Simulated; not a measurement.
## Run report: Mn3O4, geometry relaxation (part 1 of 3)

System: Mn3O4 (14 atoms in the cell).
Method: DFT PBE, scalar-relativistic, plane waves, PAW, spin-polarised.

The structure derives from an entry of the Crystallography Open Database. It belongs to a series of runs on one base structure; here: structure reported for this formula (I4_1/amd, No. 141). Figures and captions count atoms from 1; the log counts them from 0 in places.

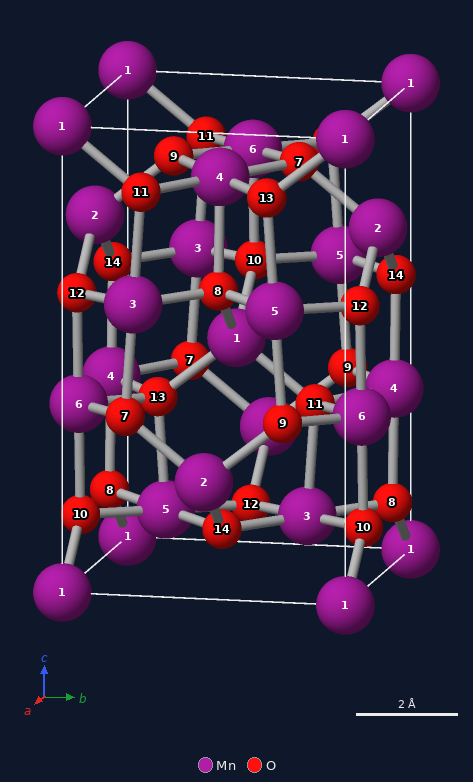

**Figure 1.** The starting structure (ball-and-stick view of the cell 2 times as large as that of the calculation, set on its symmetry axes, seen slightly off an axis; atoms are numbered from 1 in the order of the input). Near neighbours in the crystal (not all of them lie inside the picture): Mn has 4 O at 2.04 Å; Mn has 6 O at 1.93 to 2.28 Å; O has 4 Mn at 1.93 to 2.28 Å.

The input:
```yaml
crystal:
  lattice:
    - [-2.8825, 2.8825, 4.721]
    - [2.8825, -2.8825, 4.721]
    - [2.8825, 2.8825, -4.721]
  atoms:
    - { symbol: Mn, position: [0.0, 0.0, 0.0], spin: 4.28 }
    - { symbol: Mn, position: [0.75, 0.25, 0.5], spin: 4.28 }
    - { symbol: Mn, position: [0.875, 0.625, 0.25], spin: 3.58 }
    - { symbol: Mn, position: [0.375, 0.625, 0.25], spin: 3.58 }
    - { symbol: Mn, position: [0.375, 0.625, 0.75], spin: 3.58 }
    - { symbol: Mn, position: [0.375, 0.125, 0.75], spin: 3.58 }
    - { symbol: O, position: [0.6061, 0.3839, 0.2222], spin: 0.15 }
    - { symbol: O, position: [0.1339, 0.4117, 0.2778], spin: 0.15 }
    - { symbol: O, position: [0.1617, 0.3839, 0.7778], spin: 0.15 }
    - { symbol: O, position: [0.1339, 0.8561, 0.7222], spin: 0.15 }
    - { symbol: O, position: [0.1439, 0.8661, 0.2778], spin: 0.15 }
    - { symbol: O, position: [0.6161, 0.3939, 0.7778], spin: 0.15 }
    - { symbol: O, position: [0.5883, 0.8661, 0.7222], spin: 0.15 }
    - { symbol: O, position: [0.6161, 0.8383, 0.2222], spin: 0.15 }
basis:
  ecutwfc: 420
kpoints:
  mp_grid: { grid: [4, 4, 4] }
hamiltonian:
  xc: pbe
scf:
  occupations: { method: gaussian, width: 0.1 }
  lower_state_search: "off"
output:
  forces: true
  stress: true
  eigenvalues: true
  populations: true
magnetization:
  spin_polarized: true
relax:
  adjacent_minimum: "off"
  f_tol: 0.04
  max_steps: 70
  cell: { stress_tol: 0.4 }
```

Command:
```bash
dft run input.yaml --threads 1 --pin off --max-ram 2560MiB --backend cpu --events-out ev --progress --plain --runs-dir out
```

The program's output:
```
Engine: dft, x86_64-unknown-linux-gnu
Pseudopotentials: kind: paw
Pseudopotential: Mn, paw, valence charge 15, recommended cutoff 420 eV (normal), Mn.paw
Pseudopotential: O, paw, valence charge 6, recommended cutoff 420 eV (normal), O.paw
Functional definition: PBE
  parameter kappa = 0.804
  parameter beta = 0.06672455060314922
  exchange = pbe_x(kappa = kappa, mu = beta*pi^2/3)
  correlation = pbe_c(beta = beta)
Crystal: 14 atoms, lattice volume = 156.903 Å³
Basis set: ecut = 420 eV, 3079 PW (Γ), exchange–correlation on 90×90×90 points (8 copies of the dense FFT grid, shifted against one another)
Bands: 98, of which v1, the nominal top of the filled ones, is band 69 counted from 1 (68 counted from 0)
Symmetry: 16 space group operations
Space group: I41/amd (ITA 141), of the structure as read, at distance tolerance 5.4e-5 Å
Magnetic group: BNS 141.551 (UNI 1211), of the structure as read, at distance tolerance 5.4e-5 Å
k-points: 13 of 64
Non-local potential: Mn, projectors of the file, l = 0: 3, l = 1: 2, l = 2: 3, l = 3: 1
Non-local potential: O, projectors of the file, l = 0: 2, l = 1: 2, l = 2: 1
PAW form: soft (Blöchl's): semilocal exchange-correlation on the pseudo side does not see the compensation charge
PAW one-centre angular grid: Mn, 590 points (default); XC on 64 Gauss nodes
PAW one-centre angular grid: O, 110 points (default); XC on 64 Gauss nodes
Initial density: superposition of atomic densities (chi_scale 0.1, normalization cell, long waves kept (reshape's long-wave potential 0.02 eV rms))
Starting moments: Σ|m| = 24.08 μB on 14 of 14 sites
Initial wavefunctions: pseudopotential atomic-orbital guess
Functional: x = pbe(κ = 0.804, μ = 0.2195149727645171), c = pbe(β = 0.06672455060314922)
SCF iter   1: F=—  HF=-27943.782606 eV  |F-HF|=—  |Δ(HF+E_count)|=         —  Δρ=1.69e-1 (↑1.09e-1 ↓1.69e-1)  dr2=1.07e2  dr2_m=2.79e0  M=18.704 μB ∫|m|=18.709 μB  β_m=0.30  ethr=3.10e-3  ⟨swp⟩=5.2  Hψ=8137  notcnv=0  defer=71
preconditioner: auto → Kerker (q_TF=auto, 2.671 Å⁻¹)  [metal: Δε(μ)=0.020 eV  Ē_g=10.595 eV  σ=0.100 eV  W_gap=0.11  n_scr=60 (ndim 8)  ℏωp=28.1 eV  f_vac=0.000  D(μ)=19.03/eV (n_scr^D=282)]
spin=Collinear: Kerker preconditioning applied to the charge; magnetization (m = ρ↑ − ρ↓) channel mixes plain (no charge-response kernel on spin).
SCF iter   2: F=—  HF=-27933.014985 eV  |F-HF|=—  |Δ(HF+E_count)|=    1.08e1  Δρ=6.05e-2 (↑6.05e-2 ↓5.17e-2)  dr2=5.80e0  dr2_m=2.77e0  M=25.302 μB ∫|m|=25.304 μB  β_m=0.30  ethr=3.10e-3  ⟨swp⟩=3.1  Hψ=5548  notcnv=0  defer=301
SCF iter   3: F=—  HF=-27933.404970 eV  |F-HF|=—  |Δ(HF+E_count)|=   3.90e-1  Δρ=4.32e-2 (↑4.32e-2 ↓3.05e-2)  dr2=2.33e0  dr2_m=1.42e0  M=25.323 μB ∫|m|=25.328 μB  β_m=0.30  ethr=3.10e-3  ⟨swp⟩=2.0  Hψ=3368  notcnv=0  defer=301
SCF iter   4: F=—  HF=-27933.728414 eV  |F-HF|=—  |Δ(HF+E_count)|=   3.23e-1  Δρ=2.68e-2 (↑2.68e-2 ↓2.09e-2)  dr2=6.88e-1  dr2_m=6.80e-1  M=25.298 μB ∫|m|=25.307 μB  β_m=0.30  ethr=1.69e-3  ⟨swp⟩=2.3  Hψ=4168  notcnv=0  defer=301
SCF iter   5: F=—  HF=-27933.994120 eV  |F-HF|=—  |Δ(HF+E_count)|=   2.66e-1  Δρ=2.03e-2 (↑1.53e-2 ↓2.03e-2)  dr2=1.56e-1  dr2_m=4.17e-1  M=25.499 μB ∫|m|=25.512 μB  β_m=0.30  ethr=4.99e-4  ⟨swp⟩=2.1  Hψ=3287  notcnv=0  defer=301
Mixer restart at iter 5: flushing history
spin-set hold released at iteration 5 (site moments contracting): the magnetisation degrees of freedom join the quasi-Newton model from the next iteration; the mixer history was flushed
SCF iter   6: F=—  HF=-27934.162381 eV  |F-HF|=—  |Δ(HF+E_count)|=   1.68e-1  Δρ=1.52e-2 (↑1.20e-2 ↓1.52e-2)  dr2=1.05e-1  dr2_m=2.43e-1  M=25.575 μB ∫|m|=25.592 μB  β_m=0.65  ethr=1.13e-4  ⟨swp⟩=2.0  Hψ=2954  notcnv=0  defer=297
SCF iter   7: F=—  HF=-27934.380760 eV  |F-HF|=—  |Δ(HF+E_count)|=   2.18e-1  Δρ=2.82e-3 (↑2.82e-3 ↓2.72e-3)  dr2=3.43e-2  dr2_m=2.41e-3  M=25.857 μB ∫|m|=25.885 μB  β_m=0.62  ethr=7.63e-5  ⟨swp⟩=2.0  Hψ=4047  notcnv=0  defer=297
SCF iter   8: F=—  HF=-27934.379825 eV  |F-HF|=—  |Δ(HF+E_count)|=   9.35e-4  Δρ=1.71e-3 (↑1.71e-3 ↓1.20e-3)  dr2=1.28e-2  dr2_m=7.68e-4  M=25.843 μB ∫|m|=25.873 μB  β_m=0.67  ethr=2.48e-5  ⟨swp⟩=2.7  Hψ=4230  notcnv=0  defer=297
SCF iter   9: F=—  HF=-27934.381724 eV  |F-HF|=—  |Δ(HF+E_count)|=   1.90e-3  Δρ=8.91e-4 (↑8.91e-4 ↓6.34e-4)  dr2=5.18e-3  dr2_m=1.98e-4  M=25.856 μB ∫|m|=25.886 μB  β_m=0.73  ethr=9.28e-6  ⟨swp⟩=1.8  Hψ=2824  notcnv=0  defer=297
SCF iter  10: F=—  HF=-27934.382530 eV  |F-HF|=—  |Δ(HF+E_count)|=   8.06e-4  Δρ=4.14e-4 (↑3.80e-4 ↓4.14e-4)  dr2=1.56e-3  dr2_m=1.65e-5  M=25.856 μB ∫|m|=25.886 μB  β_m=0.70  ethr=3.75e-6  ⟨swp⟩=2.1  Hψ=3298  notcnv=0  defer=297
SCF iter  11: F=—  HF=-27934.382563 eV  |F-HF|=—  |Δ(HF+E_count)|=   3.29e-5  Δρ=2.42e-4 (↑2.42e-4 ↓1.79e-4)  dr2=2.70e-4  dr2_m=2.49e-5  M=25.859 μB ∫|m|=25.888 μB  β_m=0.81  ethr=1.13e-6  ⟨swp⟩=2.7  Hψ=3581  notcnv=0  defer=297
SCF iter  12: F=—  HF=-27934.382572 eV  |F-HF|=—  |Δ(HF+E_count)|=   9.46e-6  Δρ=4.98e-5 (↑4.98e-5 ↓4.50e-5)  dr2=1.96e-5  dr2_m=8.20e-7  M=25.858 μB ∫|m|=25.887 μB  β_m=0.87  ethr=1.96e-7  ⟨swp⟩=2.0  Hψ=3151  notcnv=0  defer=297
SCF iter  13: F=—  HF=-27934.382827 eV  |F-HF|=—  |Δ(HF+E_count)|=   2.55e-4  Δρ=1.94e-5 (↑1.94e-5 ↓1.74e-5)  dr2=2.34e-6  dr2_m=5.51e-8  M=25.858 μB ∫|m|=25.887 μB  β_m=0.93  ethr=1.42e-8  ⟨swp⟩=2.0  Hψ=3360  notcnv=0  defer=297
SCF iter  14: F=—  HF=-27934.382828 eV  |F-HF|=—  |Δ(HF+E_count)|=   5.81e-7  Δρ=1.13e-5 (↑1.13e-5 ↓7.55e-6)  dr2=6.35e-7  dr2_m=1.68e-8  M=25.857 μB ∫|m|=25.887 μB  β_m=0.97  ethr=1.69e-9  ⟨swp⟩=2.1  Hψ=3301  notcnv=0  defer=297
SCF iter  15: F=-27934.382828 eV  HF=-27934.382828 eV  |F-HF|=8.21e-9  |Δ(HF+E_count)|=   1.96e-8  Δρ=2.38e-6 (↑2.36e-6 ↓2.38e-6)  dr2=2.99e-8  dr2_m=2.18e-9  M=25.858 μB ∫|m|=25.887 μB  ethr=7.25e-11  ⟨swp⟩=9.3  Hψ=10879  notcnv=0
SCF 1 converged in 15 iterations: F = -27934.382828 eV  dr2 = 2.99e-8
  greatest PAW one-centre occupation: 1.003 electrons in one spin orbital (limit 2), on the Mn atom at site 1 (counted from 0), in its partial waves of l = 1
relax step   1: F+E_penalty+E_count = -27934.38282789 eV  Δ(F+E_penalty+E_count) = +0.000e0 eV  max|allowed force component| = 4.386e-1 eV/Å  Δτ_max = 0.0000 Å  P = +5.341 GPa  Ω = 156.903 Å³  (15 SCF iters, dr2 threshold 1.00e-7 eV, accepted)
Crystal: 14 atoms, lattice volume = 160.057 Å³
Basis set: ecut = 420 eV, 3143 PW (Γ), exchange–correlation on 90×90×90 points (8 copies of the dense FFT grid, shifted against one another)
Initial density: handed on by an earlier stage of this run
Starting moments: Σ|m| = 24.08 μB on 14 of 14 sites; this step starts from the density that it was given
Initial wavefunctions: those handed on with the density
iter 1 solved again at ethr=6.57e-6 eV; its pass at ethr=3.10e-3 eV (dr2=9.06e-3 eV) is discarded
SCF iter   1: F=—  HF=-27934.474326 eV  |F-HF|=—  |Δ(HF+E_count)|=         —  Δρ=2.39e-3 (↑2.39e-3 ↓1.77e-3)  dr2=8.96e-3  dr2_m=3.29e-3  M=25.940 μB ∫|m|=25.976 μB  β_m=0.30  ethr=6.57e-6  ⟨swp⟩=2.0  Hψ=10027  notcnv=0
preconditioner: auto → Resta (q_TF=auto, 2.662 Å⁻¹)  ε∞=7.1  [insulator: Δε(μ)=0.144 eV  Ē_g=11.233 eV  σ=0.100 eV  W_gap=0.68  n_scr=60 (ndim 8)  ℏωp=27.8 eV  f_vac=0.042  D(μ)=1.09/eV (n_scr^D=0)  ε∞_Penn≈7.1]
spin=Collinear: Resta preconditioning applied to the charge; magnetization (m = ρ↑ − ρ↓) channel mixes plain (no charge-response kernel on spin).
SCF iter   2: F=—  HF=-27934.473828 eV  |F-HF|=—  |Δ(HF+E_count)|=   4.98e-4  Δρ=1.55e-3 (↑1.55e-3 ↓1.30e-3)  dr2=3.46e-3  dr2_m=1.73e-3  M=25.943 μB ∫|m|=25.979 μB  β_m=0.54  ethr=6.49e-6  ⟨swp⟩=1.5  Hψ=2806  notcnv=0
SCF iter   3: F=—  HF=-27934.474461 eV  |F-HF|=—  |Δ(HF+E_count)|=   6.33e-4  Δρ=6.98e-4 (↑6.98e-4 ↓3.74e-4)  dr2=7.13e-4  dr2_m=2.64e-4  M=25.945 μB ∫|m|=25.982 μB  β_m=0.59  ethr=2.51e-6  ⟨swp⟩=2.1  Hψ=3530  notcnv=0
SCF iter   4: F=—  HF=-27934.474783 eV  |F-HF|=—  |Δ(HF+E_count)|=   3.22e-4  Δρ=2.18e-4 (↑2.18e-4 ↓1.51e-4)  dr2=1.94e-4  dr2_m=1.06e-5  M=25.948 μB ∫|m|=25.984 μB  β_m=0.58  ethr=5.17e-7  ⟨swp⟩=2.1  Hψ=3925  notcnv=0
SCF iter   5: F=—  HF=-27934.474790 eV  |F-HF|=—  |Δ(HF+E_count)|=   6.54e-6  Δρ=1.11e-4 (↑1.11e-4 ↓7.93e-5)  dr2=4.41e-5  dr2_m=1.73e-6  M=25.947 μB ∫|m|=25.983 μB  β_m=0.61  ethr=1.41e-7  ⟨swp⟩=1.5  Hψ=2889  notcnv=0
SCF iter   6: F=—  HF=-27934.474798 eV  |F-HF|=—  |Δ(HF+E_count)|=   8.30e-6  Δρ=4.46e-5 (↑4.34e-5 ↓4.46e-5)  dr2=1.05e-5  dr2_m=4.57e-7  M=25.947 μB ∫|m|=25.984 μB  β_m=0.67  ethr=3.20e-8  ⟨swp⟩=2.2  Hψ=3538  notcnv=0
iter 7 did not close the SCF: its close was put off until two iterations running show no level that it waits for move by more than its bar (scf_convergence_deferred on its scf_iter line)
SCF iter   7: F=-27934.474804 eV  HF=-27934.474803 eV  |F-HF|=6.77e-7  |Δ(HF+E_count)|=   5.35e-6  Δρ=1.38e-5 (↑1.38e-5 ↓1.17e-5)  dr2=1.01e-6  dr2_m=4.32e-8  M=25.947 μB ∫|m|=25.984 μB  β_m=0.83  ethr=1.01e-9  ⟨swp⟩=4.1  Hψ=9341  notcnv=0
SCF iter   8: F=-27934.474804 eV  HF=-27934.474804 eV  |F-HF|=7.71e-10  |Δ(HF+E_count)|=   9.81e-7  Δρ=3.95e-6 (↑3.95e-6 ↓1.94e-6)  dr2=5.87e-8  dr2_m=3.76e-9  M=25.947 μB ∫|m|=25.984 μB  ethr=7.31e-10  ⟨swp⟩=2.0  Hψ=7021  notcnv=0
SCF 2 converged in 8 iterations: F = -27934.474804 eV  dr2 = 5.87e-8
relax step   2: F+E_penalty+E_count = -27934.47480436 eV  Δ(F+E_penalty+E_count) = -9.198e-2 eV  max|allowed force component| = 1.905e-1 eV/Å  Δτ_max = 0.0170 Å  P = +1.943 GPa  Ω = 160.057 Å³  energy of the carried Pulay correction = -1.262e-2 eV  (8 SCF iters, dr2 threshold 1.40e-6 eV, accepted)
Crystal: 14 atoms, lattice volume = 162.247 Å³
Basis set: ecut = 420 eV, 3177 PW (Γ), exchange–correlation on 90×90×90 points (8 copies of the dense FFT grid, shifted against one another)
iter 1 solved again at ethr=5.25e-6 eV; its pass at ethr=3.10e-3 eV (dr2=7.24e-3 eV) is discarded
SCF iter   1: F=—  HF=-27934.494713 eV  |F-HF|=—  |Δ(HF+E_count)|=         —  Δρ=2.51e-3 (↑2.51e-3 ↓1.23e-3)  dr2=7.34e-3  dr2_m=2.89e-3  M=25.965 μB ∫|m|=26.008 μB  β_m=0.30  ethr=5.25e-6  ⟨swp⟩=2.2  Hψ=11672  notcnv=0
preconditioner: auto → Resta (q_TF=auto, 2.656 Å⁻¹)  ε∞=7.1  [insulator: Δε(μ)=0.226 eV  Ē_g=11.153 eV  σ=0.100 eV  W_gap=0.85  n_scr=60 (ndim 8)  ℏωp=27.7 eV  f_vac=0.043  D(μ)=0.58/eV (n_scr^D=0)  ε∞_Penn≈7.1]
spin=Collinear: Resta preconditioning applied to the charge; magnetization (m = ρ↑ − ρ↓) channel mixes plain (no charge-response kernel on spin).
SCF iter   2: F=—  HF=-27934.494608 eV  |F-HF|=—  |Δ(HF+E_count)|=   1.05e-4  Δρ=1.45e-3 (↑1.45e-3 ↓9.54e-4)  dr2=2.30e-3  dr2_m=1.17e-3  M=25.966 μB ∫|m|=26.009 μB  β_m=0.47  ethr=5.25e-6  ⟨swp⟩=1.5  Hψ=2694  notcnv=0
SCF iter   3: F=—  HF=-27934.495270 eV  |F-HF|=—  |Δ(HF+E_count)|=   6.62e-4  Δρ=7.41e-4 (↑7.41e-4 ↓3.63e-4)  dr2=6.90e-4  dr2_m=2.68e-4  M=25.965 μB ∫|m|=26.009 μB  β_m=0.53  ethr=1.67e-6  ⟨swp⟩=2.2  Hψ=3643  notcnv=0
SCF iter   4: F=—  HF=-27934.495661 eV  |F-HF|=—  |Δ(HF+E_count)|=   3.91e-4  Δρ=1.65e-4 (↑1.48e-4 ↓1.65e-4)  dr2=1.53e-4  dr2_m=6.16e-6  M=25.966 μB ∫|m|=26.010 μB  β_m=0.54  ethr=5.00e-7  ⟨swp⟩=2.5  Hψ=4123  notcnv=0
SCF iter   5: F=—  HF=-27934.495668 eV  |F-HF|=—  |Δ(HF+E_count)|=   6.79e-6  Δρ=1.01e-4 (↑1.01e-4 ↓6.41e-5)  dr2=3.43e-5  dr2_m=2.14e-6  M=25.966 μB ∫|m|=26.009 μB  β_m=0.60  ethr=1.11e-7  ⟨swp⟩=1.6  Hψ=2933  notcnv=0
SCF iter   6: F=—  HF=-27934.495674 eV  |F-HF|=—  |Δ(HF+E_count)|=   5.98e-6  Δρ=2.90e-5 (↑2.90e-5 ↓2.76e-5)  dr2=3.97e-6  dr2_m=2.98e-7  M=25.966 μB ∫|m|=26.009 μB  β_m=0.69  ethr=2.48e-8  ⟨swp⟩=2.0  Hψ=3487  notcnv=0
SCF iter   7: F=-27934.495678 eV  HF=-27934.495677 eV  |F-HF|=3.66e-7  |Δ(HF+E_count)|=   3.11e-6  Δρ=9.22e-6 (↑9.22e-6 ↓8.83e-6)  dr2=4.11e-7  dr2_m=2.47e-8  M=25.966 μB ∫|m|=26.010 μB  ethr=1.01e-9  ⟨swp⟩=5.0  Hψ=8704  notcnv=0
SCF 3 converged in 7 iterations: F = -27934.495678 eV  dr2 = 4.11e-7
relax step   3: F+E_penalty+E_count = -27934.49567766 eV  Δ(F+E_penalty+E_count) = -2.087e-2 eV  max|allowed force component| = 3.505e-2 eV/Å  Δτ_max = 0.0198 Å  P = -0.165 GPa  Ω = 162.247 Å³  energy of the carried Pulay correction = -2.123e-2 eV  (7 SCF iters, dr2 threshold 1.40e-6 eV, accepted)
Initial wavefunctions: pseudopotential atomic-orbital guess (no wavefunctions were taken with the density)
iter 1 solved again at ethr=1.56e-7 eV; its pass at ethr=3.10e-3 eV (dr2=2.15e-4 eV) is discarded
```

The PBE cell relaxation behind this (14 atoms in its input) took 3.8 min of wall time on one thread of Intel Xeon Platinum 8259CL (Skylake/Cascade Lake), with a peak memory of 0.75 GiB. The host was shared, so the time is rough. The program was a development build.
